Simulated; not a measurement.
# C2H9AlOS: one molecule under many settings, part 2 of 2

Gaussian basis; the settings change from run to run.

### Step 8. SPW92/def2-mTZVP

Options: high accuracy, the search for lower states set to full.

The input, in.yaml:

```yaml
crystal:
  periodic: [false, false, false]
  atoms:
    - {symbol: C, position_ang: [-1.932951, 0.510269, 0.205984]}
    - {symbol: Al, position_ang: [-0.151361, -0.299910, 0.352595]}
    - {symbol: C, position_ang: [1.412273, 0.733174, 0.925429]}
    - {symbol: O, position_ang: [-0.016340, -2.002642, 0.603856]}
    - {symbol: S, position_ang: [0.456217, -0.554983, -2.188657]}
    - {symbol: H, position_ang: [-2.373507, 0.670757, 1.196363]}
    - {symbol: H, position_ang: [-1.897703, 1.490523, -0.281228]}
    - {symbol: H, position_ang: [-2.635764, -0.110362, -0.358764]}
    - {symbol: H, position_ang: [2.349342, 0.192968, 0.758273]}
    - {symbol: H, position_ang: [1.360453, 0.945981, 1.999004]}
    - {symbol: H, position_ang: [1.487284, 1.700963, 0.418531]}
    - {symbol: H, position_ang: [-0.789401, -2.562602, 0.640876]}
    - {symbol: H, position_ang: [1.526660, -1.295698, -1.858032]}
    - {symbol: H, position_ang: [1.191898, 0.552360, -2.385428]}
basis:
  gaussian: {orbitals: def2-mTZVP}
hamiltonian: {xc: {name: SPW92}}
accuracy: high
scf: {lower_state_search: full}
output: {forces: true}
```

Launch:

```console
$ dft run in.yaml --threads 4 --pin off --events-out ev --progress --plain --max-ram 10444MiB
```

The log of the run:

```text
Functional definition: SPW92
  name "SPW92"
  cite "Dirac, Proc. Camb. Phil. Soc. 26, 376 (1930) doi:10.1017/S0305004100016108"
  cite "Slater, Phys. Rev. 81, 385 (1951) doi:10.1103/PhysRev.81.385"
  cite "Perdew & Wang, Phys. Rev. B 45, 13244 (1992) doi:10.1103/PhysRevB.45.13244"
  exchange = slater_x
  correlation = pw_c
2817 factors; integrals over basis functions are off by at most 9.9e-9 eV
mean field evaluation 1: about -21574.9586 eV, gradient 1.1e2 eV
mean field evaluation 2: about -21574.9440 eV, gradient 1.1e2 eV
mean field evaluation 4: about -21581.4159 eV, gradient 8.7e1 eV
mean field evaluation 8: about -21601.4600 eV, gradient 4.5e-1 eV
mean field evaluation 16: about -21601.4587 eV, gradient 2.0e-3 eV
mean field evaluation 32: about -21568.6251 eV, gradient 9.0e1 eV
mean field -21601.45869005 eV, -793.8389648649 hartree, gradient 3.8e-8 eV, S^2 0.000000; 0 other end points of the search recorded, 0 dependent functions left out
the calculation of the forces begins
reference -21601.45869474 eV, -793.8389650371 hartree; 29, 29 occupied and 104, 104 virtual orbitals, 2817 factors
Total energy: -21601.45869474 eV, -793.8389650371 hartree
Atom 0 at    -1.932951     0.510269     0.205984 Å, force     0.420986    -0.197366     0.031316 eV/Å
Atom 1 at    -0.151361    -0.299910     0.352595 Å, force    -0.067409     0.162490    -0.080331 eV/Å
Atom 2 at     1.412273     0.733174     0.925429 Å, force    -0.346004    -0.273252    -0.174252 eV/Å
Atom 3 at    -0.016340    -2.002642     0.603856 Å, force     0.761462     0.499204    -0.053313 eV/Å
Atom 4 at     0.456217    -0.554983    -2.188657 Å, force    -0.816635    -0.164257     0.096727 eV/Å
Atom 5 at    -2.373507     0.670757     1.196363 Å, force    -0.121901     0.045587     0.242903 eV/Å
Atom 6 at    -1.897703     1.490523    -0.281228 Å, force    -0.001291     0.256268    -0.125061 eV/Å
Atom 7 at    -2.635764    -0.110362    -0.358764 Å, force    -0.181958    -0.156896    -0.148036 eV/Å
Atom 8 at     2.349342     0.192968     0.758273 Å, force     0.258694    -0.138630    -0.027410 eV/Å
Atom 9 at     1.360453     0.945981     1.999004 Å, force    -0.000219     0.054459     0.266965 eV/Å
Atom 10 at     1.487284     1.700963     0.418531 Å, force     0.016163     0.254529    -0.126346 eV/Å
Atom 11 at    -0.789401    -2.562602     0.640876 Å, force    -0.703660    -0.505970     0.022317 eV/Å
Atom 12 at     1.526660    -1.295698    -1.858032 Å, force     0.450227    -0.305765     0.149979 eV/Å
Atom 13 at     1.191898     0.552360    -2.385428 Å, force     0.331545     0.469598    -0.075458 eV/Å
Dipole moment:     0.151763     0.078758    -0.494221 e Å
```

Run time: 3.9 s. Hardware: 4 threads of Arm Neoverse V2, shared host; peak memory 0.65 GiB.

Largest force 0.912 eV/Å, dipole 2.51 D.

### Step 9. CAM-B3LYP/def2-SVP

Options: multiplicity 3, coordinates scaled by 1.25, finite nuclei, a point charge of 1.00 e beside it.

The input, in.yaml:

```yaml
crystal:
  periodic: [false, false, false]
  atoms:
    - {symbol: C, position_ang: [-2.416189, 0.637837, 0.257480]}
    - {symbol: Al, position_ang: [-0.189201, -0.374888, 0.440743]}
    - {symbol: C, position_ang: [1.765341, 0.916468, 1.156787]}
    - {symbol: O, position_ang: [-0.020425, -2.503303, 0.754820]}
    - {symbol: S, position_ang: [0.570271, -0.693728, -2.735821]}
    - {symbol: H, position_ang: [-2.966884, 0.838447, 1.495454]}
    - {symbol: H, position_ang: [-2.372129, 1.863154, -0.351535]}
    - {symbol: H, position_ang: [-3.294705, -0.137952, -0.448456]}
    - {symbol: H, position_ang: [2.936677, 0.241210, 0.947841]}
    - {symbol: H, position_ang: [1.700566, 1.182477, 2.498755]}
    - {symbol: H, position_ang: [1.859104, 2.126204, 0.523164]}
    - {symbol: H, position_ang: [-0.986752, -3.203252, 0.801095]}
    - {symbol: H, position_ang: [1.908325, -1.619622, -2.322540]}
    - {symbol: H, position_ang: [1.489873, 0.690449, -2.981786]}
basis:
  gaussian: {orbitals: def2-SVP, nuclear_model: gaussian, point_charges: [{charge: 1.00, position_ang: [7.065, 0.068, -0.190]}]}
magnetization: {spin_polarized: true, initial_magnetization: 2}
hamiltonian: {xc: {name: CAM-B3LYP}}
output: {forces: true}
```

Launched as before.

The log of the run:

```text
Functional definition: CAM-B3LYP
  name "CAM-B3LYP"
  cite "Yanai, Tew & Handy, Chem. Phys. Lett. 393, 51 (2004) doi:10.1016/j.cplett.2004.06.011"
  cite "Iikura, Tsuneda, Yanai & Hirao, J. Chem. Phys. 115, 3540 (2001) doi:10.1063/1.1383587"
  cite "Becke, Phys. Rev. A 38, 3098 (1988) doi:10.1103/PhysRevA.38.3098"
  cite "Lee, Yang & Parr, Phys. Rev. B 37, 785 (1988) doi:10.1103/PhysRevB.37.785"
  cite "Vosko, Wilk & Nusair, Can. J. Phys. 58, 1200 (1980) doi:10.1139/p80-159"
  parameter alpha = 0.19
  parameter beta = 0.46
  parameter omega = 0.33/bohr
  parameter ac = 0.81
  # Exact exchange under (alpha + beta erf(omega r))/r, Becke's under what is left of 1/r.
  exchange = (1 - alpha - beta)*b88_x + beta*b88_x_sr(omega) + alpha*exact_x + beta*exact_x_lr(omega)
  correlation = (1 - ac)*vwn5_c + ac*lyp_c
1227 factors; integrals over basis functions are off by at most 7.7e-4 eV
388 factors; integrals over basis functions are off by at most 2.3e-5 eV
mean field evaluation 1: about -21663.0495 eV, gradient 4.9e1 eV
mean field evaluation 2: about -21478.3818 eV, gradient 1.3e2 eV
mean field evaluation 4: about -21673.9456 eV, gradient 1.3e1 eV
mean field evaluation 8: about -21677.1205 eV, gradient 4.0e0 eV
mean field evaluation 16: about -21677.6814 eV, gradient 3.1e-1 eV
mean field evaluation 32: about -21677.7051 eV, gradient 6.6e-3 eV
mean field -21677.70512127 eV, -796.6409695304 hartree, gradient 3.7e-5 eV, S^2 2.021904; 4 other end points of the search recorded, 0 dependent functions left out
the calculation of the forces begins
reference -21677.70527837 eV, -796.6409753036 hartree; 30, 28 occupied and 93, 95 virtual orbitals, 1227 factors
Total energy: -21677.70527837 eV, -796.6409753036 hartree
Atom 0 at    -2.416189     0.637837     0.257480 Å, force    -6.161089     2.844947    -0.158301 eV/Å
Atom 1 at    -0.189201    -0.374888     0.440743 Å, force     1.783886    -2.954473     0.369934 eV/Å
Atom 2 at     1.765341     0.916468     1.156787 Å, force     2.808014     2.233818     1.549958 eV/Å
Atom 3 at    -0.020425    -2.503303     0.754820 Å, force    -4.713801    -0.180300    -0.140838 eV/Å
Atom 4 at     0.570271    -0.693728    -2.735821 Å, force     5.330321     1.057160     0.323135 eV/Å
Atom 5 at    -2.966884     0.838447     1.495454 Å, force     2.080404    -0.808817    -3.753272 eV/Å
Atom 6 at    -2.372129     1.863154    -0.351535 Å, force     0.325505    -4.004536     1.889745 eV/Å
Atom 7 at    -3.294705    -0.137952    -0.448456 Å, force     3.162957     2.185745     2.190944 eV/Å
Atom 8 at     2.936677     0.241210     0.947841 Å, force    -3.607689     1.994967     0.577390 eV/Å
Atom 9 at     1.700566     1.182477     2.498755 Å, force     0.220403    -0.860081    -4.265900 eV/Å
Atom 10 at     1.859104     2.126204     0.523164 Å, force    -0.310854    -3.882291     1.972495 eV/Å
Atom 11 at    -0.986752    -3.203252     0.801095 Å, force     4.486685     3.437022    -0.202314 eV/Å
Atom 12 at     1.908325    -1.619622    -2.322540 Å, force    -3.213866     2.258288    -0.986464 eV/Å
Atom 13 at     1.489873     0.690449    -2.981786 Å, force    -2.136737    -3.320534     0.587754 eV/Å
Dipole moment:    -0.820695     0.372240    -0.326697 e Å
```

It took 5.5 s on 4 threads of Arm Neoverse V2, shared host; peak memory 0.65 GiB.

Largest force 6.788 eV/Å, dipole 4.60 D, ⟨S²⟩ 2.022.

### Step 10. PBEsol/cc-pVDZ

Options: multiplicity 3, finite nuclei, D3(BJ) with three-body dispersion.

The input, in.yaml:

```yaml
crystal:
  periodic: [false, false, false]
  atoms:
    - {symbol: C, position_ang: [-1.932951, 0.510269, 0.205984]}
    - {symbol: Al, position_ang: [-0.151361, -0.299910, 0.352595]}
    - {symbol: C, position_ang: [1.412273, 0.733174, 0.925429]}
    - {symbol: O, position_ang: [-0.016340, -2.002642, 0.603856]}
    - {symbol: S, position_ang: [0.456217, -0.554983, -2.188657]}
    - {symbol: H, position_ang: [-2.373507, 0.670757, 1.196363]}
    - {symbol: H, position_ang: [-1.897703, 1.490523, -0.281228]}
    - {symbol: H, position_ang: [-2.635764, -0.110362, -0.358764]}
    - {symbol: H, position_ang: [2.349342, 0.192968, 0.758273]}
    - {symbol: H, position_ang: [1.360453, 0.945981, 1.999004]}
    - {symbol: H, position_ang: [1.487284, 1.700963, 0.418531]}
    - {symbol: H, position_ang: [-0.789401, -2.562602, 0.640876]}
    - {symbol: H, position_ang: [1.526660, -1.295698, -1.858032]}
    - {symbol: H, position_ang: [1.191898, 0.552360, -2.385428]}
basis:
  gaussian: {orbitals: cc-pVDZ, nuclear_model: gaussian}
magnetization: {spin_polarized: true, initial_magnetization: 2}
hamiltonian: {xc: {name: PBEsol}, dispersion: d3bjatm}
```

Same command.

The log of the run:

```text
Functional definition: PBEsol
  name "PBEsol"
  cite "Perdew et al., Phys. Rev. Lett. 100, 136406 (2008) doi:10.1103/PhysRevLett.100.136406"
  cite "Perdew, Burke & Ernzerhof, Phys. Rev. Lett. 77, 3865 (1996) doi:10.1103/PhysRevLett.77.3865"
  parent pbesol
  exchange = pbesol_x
  correlation = pbesol_c
1521 factors; their error is unknown
mean field evaluation 1: about -21606.6742 eV, gradient 7.2e1 eV
mean field evaluation 2: about -21343.5741 eV, gradient 1.9e2 eV
mean field evaluation 4: about -21613.8104 eV, gradient 6.3e1 eV
mean field evaluation 8: about -21634.1708 eV, gradient 9.9e0 eV
mean field evaluation 16: about -21635.0413 eV, gradient 2.0e0 eV
mean field evaluation 32: about -21635.0129 eV, gradient 2.1e-6 eV
mean field evaluation 64: about -21634.6987 eV, gradient 2.6e0 eV
mean field evaluation 96: about -21632.6629 eV, gradient 3.4e0 eV
mean field evaluation 128: about -21634.9533 eV, gradient 1.3e0 eV
mean field -21635.01287238 eV, -795.0720583216 hartree, gradient 2.1e-6 eV, S^2 2.002180; 10 other end points of the search recorded, 0 dependent functions left out
reference -21635.01291845 eV, -795.0720600146 hartree; 30, 28 occupied and 93, 95 virtual orbitals, 1521 factors
Total energy: -21635.14640846 eV, -795.0769656821 hartree
```

It took 11 s on 4 threads of Arm Neoverse V2, shared host; peak memory 0.65 GiB.

⟨S²⟩ 2.002.

### Step 11. The runs in one table

| level | charge | multiplicity | geometry | functions | energy (eV) | time |
| --- | --- | --- | --- | --- | --- | --- |
| SPW92/def2-mTZVP | -1 | 2 | relaxed | 133 | -21600.496 | 6 s |
| B2PLYP/def2-mTZVPP | 0 | 1 | shaken | 156 | -21685.621 | 6.5 s |
| HSE06/6-31++G** | 0 | 1 | shaken | 157 | -21676.252 | 2.9 s |
| PBE0/aug-cc-pVTZ | 0 | 1 | relaxed | 445 | -21693.117 | 57 s |
| SVWN5/6-31++G** | 0 | 1 | relaxed | 157 | -21599.838 | 0.95 s |
| wB97X-V/aug-pcseg-2 | -1 | 2 | relaxed, point charge | 445 | -21707.262 | 92 s |
| SPW92/def2-mTZVP | 0 | 1 | relaxed | 133 | -21601.459 | 3.9 s |
| CAM-B3LYP/def2-SVP | 0 | 3 | scaled, point charge | 123 | -21677.705 | 5.5 s |
| PBEsol/cc-pVDZ | 0 | 3 | relaxed | 123 | -21635.146 | 11 s |

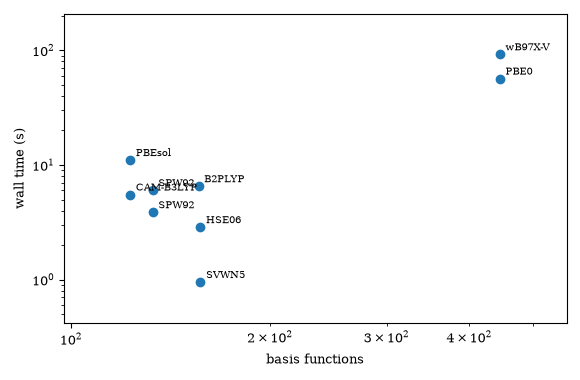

Wall time against the number of basis functions (shared host).

### Step 12. What came out

What follows sums up all 2 parts.

| quantity | value |
| --- | --- |
| runs | 9 |
| quickest | SVWN5/6-31++G**, 0.95 s |
| slowest | wB97X-V/aug-pcseg-2, 92 s |
| spread of total energies, same state and geometry | 93.3 eV |

**Reading.** wB97X-V/aug-pcseg-2 took 97 times as long as SVWN5/6-31++G**. The jobs differ in tasks and options as well as level. The totals spread over 93 eV; they can't be compared across methods or bases. At the PBE0-D4/def2-TZVP geometry and in the same state, runs without warnings or point charges leave forces up to 0.91 eV/Å (SPW92/def2-mTZVP), against 39.1 eV/Å where the atoms were moved.
